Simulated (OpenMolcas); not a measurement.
**Pt⁴⁺ among point charges: CASSCF and CASPT2 levels and susceptibility**

How does a field of 5 point charges split the states of Pt⁴⁺, and what χT follows?

Program: OpenMolcas 26.06. Level of theory: state-averaged CASSCF and CASPT2, spin-orbit coupling by RASSI with atomic mean-field integrals. These are calculated values, not measurements, unless marked.

## 1. The atom as given

```
Species                           : Pt⁴⁺ (platinum, Z = 78, 74 electrons)
Basis                             : ANO-RCC-VDZP [7s6p4d2f], 59 functions
Scalar Hamiltonian                : DKH2, point nucleus
Inactive shells                   : 1s 2s 2p 3s 3p 3d 4s 4p 4d 4f 5s 5p
Active space                      : 6 electrons in 5 orbitals (5d)
Some configurations of this space : 5d⁶
Orbitals                          : optimised for each spin and parity, averaged over all roots
```

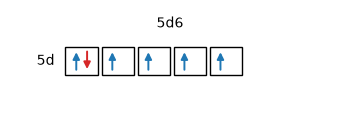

Outer shells as boxes.

The ion sits among 5 point charges of -1.6 e arranged as a trigonal bipyramid (D3h), 2.24 Å from the ion, with the axial distance 2.598 Å.

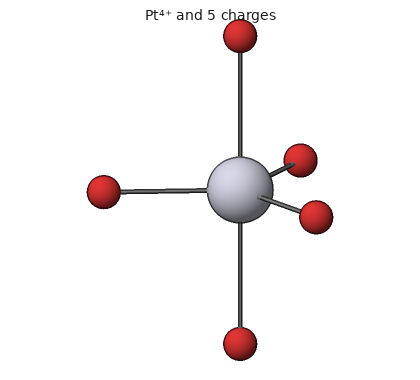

The ion and the point charges (red).

The work runs as a chain of OpenMolcas steps in one folder; each step below is one input file. Labels, J, g values, rates, χT and fits are worked out afterwards by a script from the matrices that RASSI stores.

## 2. One- and two-electron integrals

a.inp reads:

```
&GATEWAY
Coord
1

Pt 0.0 0.0 0.0
Basis=ANO-RCC-VDZP
Group=NoSym
NoMove
AngMom=0.0 0.0 0.0
AMFI
XField
5 Angstrom 0
2.240000 0.000000 0.000000 -1.600000
-1.120000 1.939897 0.000000 -1.600000
-1.120000 -1.939897 0.000000 -1.600000
0.000000 0.000000 2.598400 -1.600000
0.000000 0.000000 -2.598400 -1.600000
&SEWARD
```

Started as:

```sh
$ OMP_NUM_THREADS=1 MOLCAS_MEM=1689 MOLCAS_PROJECT=a pymolcas a.inp > a.log
```

The log of the run:

```text
Basis set label: PT.ANO-RCC...7S6P4D2F.

      Electronic valence basis set:
      ------------------
      Associated Effective Charge  78.000000 au
      Associated Actual Charge     78.000000 au
      Nuclear Model: Point charge

      Shell  nPrim  nBasis  Cartesian Spherical Contaminant
         s      24       7        X
         p      21       6        X
         d      15       4                 X
         f      11       2                 X
                  Relativistic Douglas-Kroll-Hess integrals:
                    - DKH order of Hamiltonian: 2
                    - DKH order of Properties : 0
                  Atomic mean-field integrals
```

## 3. CASSCF: quintets, 5 roots

a.inp reads:

```
&RASSCF
FileOrb=start.orb
Symmetry=1
Spin=5
nActEl=6 0 0
Inactive=34
Ras2=5
CIRoot=5 5 1
SDav=5
CIMx=300
Iter=120 100
PrWF=0.3
OrbListing=Nothing
MaxOrb=0
>>> COPY $Project.JobIph JOB001
```

Started as:

```sh
$ OMP_NUM_THREADS=1 MOLCAS_MEM=1689 MOLCAS_PROJECT=a pymolcas a.inp > a.log
```

start.orb holds the contracted functions of the basis, ordered by shell, or the orbitals of the step before.

The log of the run (excerpt; [...] marks lines left out):

```text
[...]
      Number of active orbitals                  5
[...]
      Spin quantum number                      2.0
[...]
      Active orbitals                            5
[...]
      Number of CSFs                             5
      Number of root(s) required                 5
[...]
      Convergence after  8 iterations
[...]
      Natural orbitals and occupation numbers for root  1
      sym 1:   1.000000   2.000000   1.000000   1.000000   1.000000
      Natural orbitals and occupation numbers for root  2
      sym 1:   2.000000   1.000000   1.000000   1.000000   1.000000
      Natural orbitals and occupation numbers for root  3
      sym 1:   2.000000   1.000000   1.000000   1.000000   1.000000
::    RASSCF root number  1 Total energy: -18399.50820616
::    RASSCF root number  2 Total energy: -18399.50820616
::    RASSCF root number  3 Total energy: -18399.49852463
::    RASSCF root number  4 Total energy: -18399.49852463
::    RASSCF root number  5 Total energy: -18399.49700136
```

## 4. Reference wave functions, triplets, 45 roots

a.inp reads:

```
&RASSCF
FileOrb=start.orb
Symmetry=1
Spin=3
nActEl=6 0 0
Inactive=34
Ras2=5
CIRoot=45 45 1
SDav=45
CIMx=300
Iter=120 100
PrWF=0.3
OrbListing=Nothing
MaxOrb=0
>>> COPY $Project.JobIph JOB002
```

The log of the run (excerpt; [...] marks lines left out):

```text
[...]
      Number of active orbitals                  5
[...]
      Spin quantum number                      1.0
[...]
      Active orbitals                            5
[...]
      Number of CSFs                            45
      Number of root(s) required                45
[...]
      Convergence after  7 iterations
[...]
      Natural orbitals and occupation numbers for root  1
      sym 1:   1.826529   1.826529   0.216607   1.065168   1.065168
      Natural orbitals and occupation numbers for root  2
      sym 1:   1.500039   1.499952   0.999945   1.002383   0.997681
      Natural orbitals and occupation numbers for root  3
      sym 1:   1.499952   1.500039   0.999945   0.997682   1.002383
::    RASSCF root number  1 Total energy: -18399.42415464
::    RASSCF root number  2 Total energy: -18399.42108916
::    RASSCF root number  3 Total energy: -18399.42108916
[...]
::    RASSCF root number 27 Total energy: -18399.38960835
::    RASSCF root number 28 Total energy: -18399.38960835
::    RASSCF root number 29 Total energy: -18399.38715551
::    RASSCF root number 30 Total energy: -18399.38715551
```

## 5. Reference wave functions, singlets, 50 roots

a.inp reads:

```
&RASSCF
FileOrb=start.orb
Symmetry=1
Spin=1
nActEl=6 0 0
Inactive=34
Ras2=5
CIRoot=50 50 1
SDav=50
CIMx=300
Iter=120 100
PrWF=0.3
OrbListing=Nothing
MaxOrb=0
>>> COPY $Project.JobIph JOB003
```

The log of the run (excerpt; [...] marks lines left out):

```text
[...]
      Number of active orbitals                  5
[...]
      Spin quantum number                      0.0
[...]
      Active orbitals                            5
[...]
      Number of CSFs                            50
      Number of root(s) required                50
[...]
      Convergence after  7 iterations
[...]
      Natural orbitals and occupation numbers for root  1
      sym 1:   1.908000   1.000339   0.182176   1.000328   1.909157
      Natural orbitals and occupation numbers for root  2
      sym 1:   1.909157   1.000337   0.182176   1.000330   1.908000
      Natural orbitals and occupation numbers for root  3
      sym 1:   1.499995   1.000459   1.000003   0.999545   1.499998
::    RASSCF root number  1 Total energy: -18399.38362386
::    RASSCF root number  2 Total energy: -18399.38362386
::    RASSCF root number  3 Total energy: -18399.37728229
[...]
::    RASSCF root number 27 Total energy: -18399.33338048
::    RASSCF root number 28 Total energy: -18399.32315623
::    RASSCF root number 29 Total energy: -18399.30897555
::    RASSCF root number 30 Total energy: -18399.30892398
```

## 6. RASSI: spin-orbit coupling between the states

a.inp reads:

```
&RASSI
NrOfJobIphs=3 5 45 50
1 2 3 4 5
1 2 3 4 5 6 7 8 9 10 11 12 13 14 15 16 17 18 19 20 21 22 23 24 25 26 27
28 29 30 31 32 33 34 35 36 37 38 39 40 41 42 43 44 45
1 2 3 4 5 6 7 8 9 10 11 12 13 14 15 16 17 18 19 20 21 22 23 24 25 26 27
28 29 30 31 32 33 34 35 36 37 38 39 40 41 42 43 44 45 46 47 48 49 50
IphNames
JOB001
JOB002
JOB003
EJob
SpinOrbit
DIPRint=1.0
SOCoupling=1000.0
Subsets=2
Property=9
'ANGMOM' 1 'ANGMOM' 2 'ANGMOM' 3 'MLTPL  1' 1 'MLTPL  1' 2 'MLTPL  1' 3
'AMFI' 1 'AMFI' 2 'AMFI' 3
SOProperty=3
'ANGMOM' 1 'ANGMOM' 2 'ANGMOM' 3
```

The log of the run (excerpt; [...] marks lines left out):

```text
SPIN-FREE ENERGIES:
  (Shifted by EMIN (a.u.) =     -18399.5082061578)
 SF State       Relative EMIN(au)   Rel lowest level(eV)    D:o, cm**(-1)      L_eff
     1             0.0000000000        0.0000000000              0.0000         2.0
     2             0.0000000000        0.0000000000              0.0000         2.0
     3             0.0096815313        0.2634478888           2124.8505         2.0
     4             0.0096815325        0.2634479191           2124.8508         2.0
     5             0.0112047976        0.3048980758           2459.1688         2.0
     6             0.0840515190        2.2871583489          18447.1762         4.4
     7             0.0871169968        2.3705742484          19119.9708         5.0
     8             0.0871169968        2.3705742484          19119.9708         5.0
     9             0.0890490430        2.4231479049          19544.0059         4.9
    10             0.0890490430        2.4231479049          19544.0059         4.9
[...]
Eigenvalues of complex Hamiltonian:
   -----------------------------------
  (Shifted by EMIN (a.u.) =     -18399.5082061578)
 SO State       Relative EMIN(au)   Rel lowest level(eV)    D:o, cm**(-1)     J-value
     1            -0.0454207903        0.0000000009              0.0000         3.5
     2            -0.0454207904        0.0000000000              0.0000         3.5
     3            -0.0452730910        0.0040191042             32.4163         4.0
     4            -0.0452196674        0.0054728337             44.1414         3.9
     5            -0.0452196673        0.0054728385             44.1414         3.9
     6            -0.0444602778        0.0261368782            210.8081         2.8
     7            -0.0444580684        0.0261969998            211.2931         2.8
     8            -0.0410665258        0.1184855745            955.6506         1.6
     9            -0.0410665258        0.1184855745            955.6506         1.6
    10            -0.0142021212        0.8495032653           6851.7059         2.1
    11            -0.0142021212        0.8495032644           6851.7059         2.1
[...]
```

Time for these steps: 31 s (1 thread of Arm Neoverse V1, shared host).

Spin-free states, with their symmetry labels:

```tsv
state	degeneracy	E (cm-1)	free-ion L (%)
5E	2	0	D (100)
5E	2	2125	D (100)
5A1	1	2459	D (100)
3A2	1	18447	H (73)
3E	2	19120	H (100)
3E	2	19544	H (93)
3E	2	20309	H (88)
3A2	1	20440	H (73)
3A1	1	20452	H (74)
3E	2	21368	H (100)
3E	2	21891	P (67)
3A2	1	22786	P (38)
3E	2	23261	F (54)
3A1	1	23452	G (56)
3A2	1	23455	G (53)
3E	2	23591	F (68)
3A2	1	24168	P (52)
3A2	1	24750	G (46)
3A1	1	24751	G (44)
3E	2	24918	G (68)
3A1	1	25958	G (100)
3E	2	26029	G (100)
3E	2	26568	G (67)
1E	2	27343	I (76)
```

With spin-orbit coupling:

```
E (cm-1)  Degeneracy  Label  2S+1                g
     0.0           2      E     5   0.00 0.00 5.78
    32.4           1     A1     5                 
    44.1           2      E     5   0.00 0.00 2.78
   210.8           1     A1     5                 
   211.3           1     A2     5                 
   955.7           2      E     5  0.00 0.00 11.51
    6852           2      E     5   0.00 0.00 4.39
    7659           1     A2     5                 
    7723           2      E     5   0.00 0.00 5.56
    8311           1     A1     5                 
    8462           1     A1     5                 
    8464           1     A2     5                 
    9004           2      E     5   0.00 0.00 1.69
    9517           2      E     5   0.00 0.00 6.11
   12366           2      E     5   0.00 0.00 2.84
   12782           1     A1     5                 
   12914           1     A2     5                 
   18091           1     A1     3                 
   18653           2      E     3   0.00 0.00 1.83
   18799           2      E     3   0.00 0.00 8.49
   19663           2      E     3   0.00 0.00 3.92
   20418           1     A1     3                 
   20419           1     A2     3                 
   23410           2            3  0.00 0.00 13.71
```

The table of states holds 24 of 66 computed; the rest, higher up, is left out. Labels of spin-orbit levels are those of the rotation subgroup (D3 for D3h). Principal g values are given for doublets only; a zero marks a field direction without first-order Zeeman splitting.

Powder χT (cm³ K/mol): 1.21 at 2 K, 1.47 at 5 K, 1.91 at 10 K, 2.78 at 20 K, 4.09 at 50 K, 4.67 at 100 K, 4.85 at 150 K, 4.94 at 200 K, 4.99 at 250 K, 5.02 at 300 K.

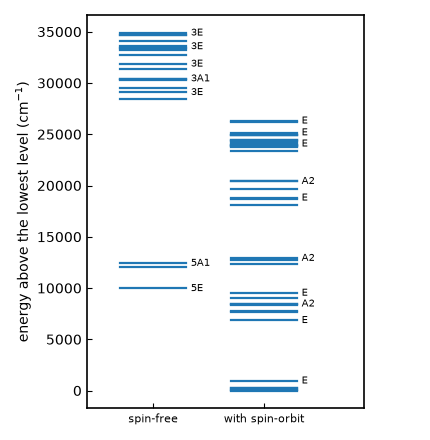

The states in the field without (left) and with (right) spin-orbit coupling.

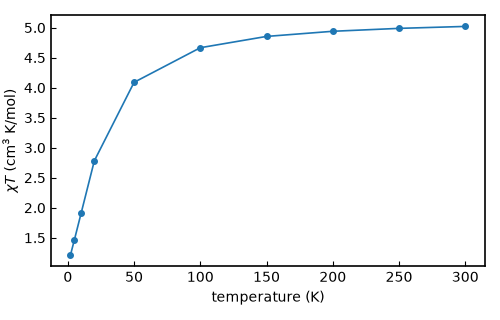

χT against temperature.

(Part 1 of 2 ends here.)
